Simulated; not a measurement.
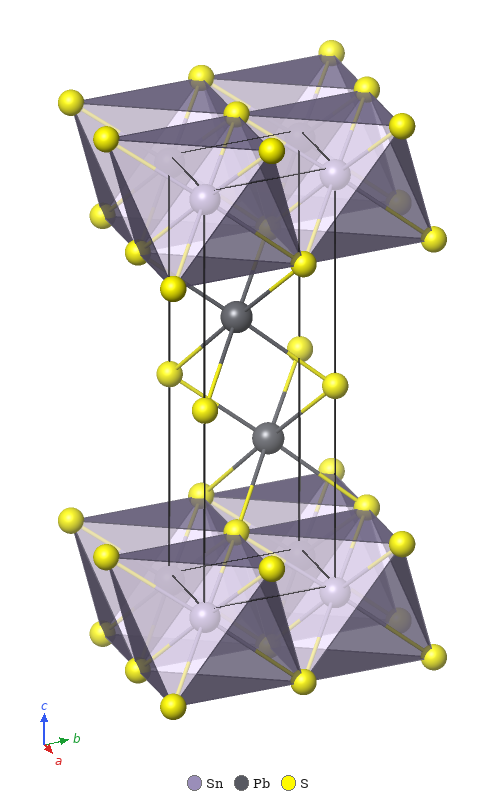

The crystal in a polyhedral representation, seen slightly off an axis. Atoms at the boundary of the conventional unit cell (the box) are drawn once for each face, edge or corner they touch. Some neighbours outside the box are added. Cell: a = 4.21 Å, b = 4.21 Å, c = 10.33 Å, α = 90.00°, β = 90.00°, γ = 120.00°.

The cell started as a structure type filled with these elements by a generator (whether the compound takes this form wasn't checked). Earlier steps of the study may have refined or changed the cell and positions. It went into a calculation with the program.

> Give a description of the structure.

The stoichiometry is SnPb2S3. The structure has P3m1 (No. 156) symmetry and a primitive hexagonal lattice. Counting shared atoms by their share gives 1 Sn, 2 Pb, 3 S, or 6 atoms. The polyhedra are SnS6 octahedra; they share edges. The coordination shell of Sn holds six S in an octahedral arrangement at about 2.9 to 3.0 Å. Each Pb has six S in an octahedral arrangement at about 3.0 Å. S takes three kinds of site: 1a with six Pb in an octahedral arrangement at about 3.0 Å; 1c with three Sn and three Pb in an octahedral arrangement (about 2.9 Å to Sn, 3.0 Å to Pb); 1b with three Sn and three Pb in an octahedral arrangement (about 3.0 Å to Sn, 3.0 Å to Pb). The bonds build a three-dimensional framework.

Results below were computed with DFT PBE, scalar-relativistic, plane waves, PAW; the settings were E_cut = 420 eV, a 12×12×4 k-point grid, Gaussian smearing of 0.01 eV, no spin polarisation.

> Classify it as metallic or gapped, with the value.

A semiconductor at this level, with a gap of 0.18 eV, direct.

> Give the Bader charge of each element.

Sn +1.04 e; Pb +0.99 e; S -1.01 e.

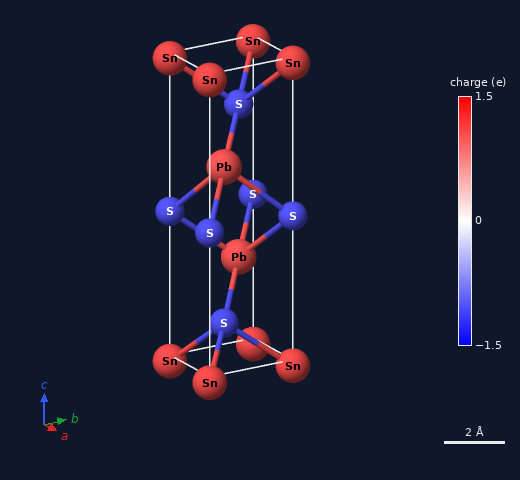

The atoms coloured by those charges. The run's cell of 6 atoms is drawn.

> Do the forces and the stress vanish for this geometry?

Yes. All forces vanish to within 0.01 eV/Å. The pressure is 0.0 GPa, close to zero.

Run time: the PBE single point behind this (6 atoms in its input) needed 86 s (wall time) on one thread of AMD EPYC 9R45 (Zen 5), with a peak memory of 0.87 GiB. Launch command: `dft run input.yaml --threads 1 --pin off --max-ram 2560MiB --backend cpu --events-out ev --progress --plain --runs-dir out`. The host was shared, so the time is rough. The program was a development build.
